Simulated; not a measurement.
# Optical absorption of CuI by PBE, r²SCAN and PBEsol

Marshite (CuI), space group F4̄3m (No. 216), with a = 6.063 Å. The same cell was run with PBE, r²SCAN and PBEsol on 10 × 10 × 10 k-points with the bands interpolated in between, for independent particles. The plot shows ε₂.

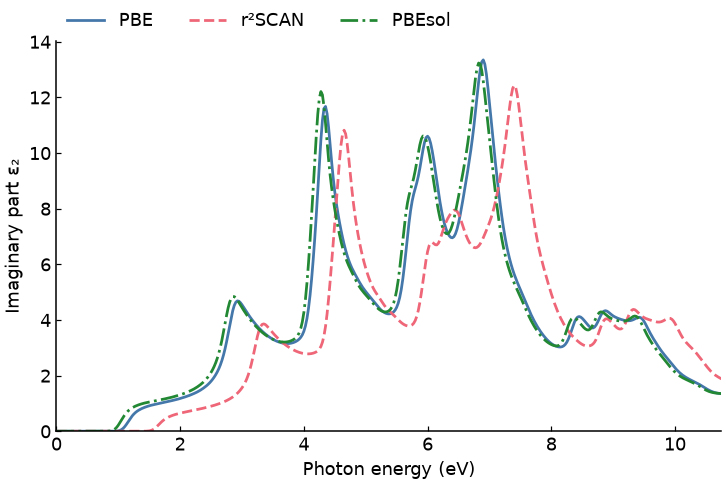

| functional | smallest vertical gap (eV) | ε∞ |
| --- | --- | --- |
| PBE | 1.12 | 6.80 |
| r²SCAN | 1.61 | 5.90 |
| PBEsol | 1.01 | 7.05 |

r²SCAN opens the widest vertical gap, 1.61 eV, 0.60 eV more than PBEsol, and has the lowest ε∞. Excitons are missing, so measured absorption is stronger near its onset. Local fields are left out. These functionals as a rule give too small a gap, while the missing spin–orbit coupling, sizeable for I, as a rule widens it.

Unless a measurement is named, the values are calculated.

Wall times of the underlying runs (SCF, optical response and bands, CuI, 2 atoms, k-mesh 6×6×6, dense mesh 10×10×10), all on 4 threads of Arm Neoverse N1, shared host:

| level | cutoff | wall time |
| --- | --- | --- |
| PBEsol | 420 eV | 26 s |
| r2SCAN | 500 eV | 45 s |
| PBE | 420 eV | 25 s |
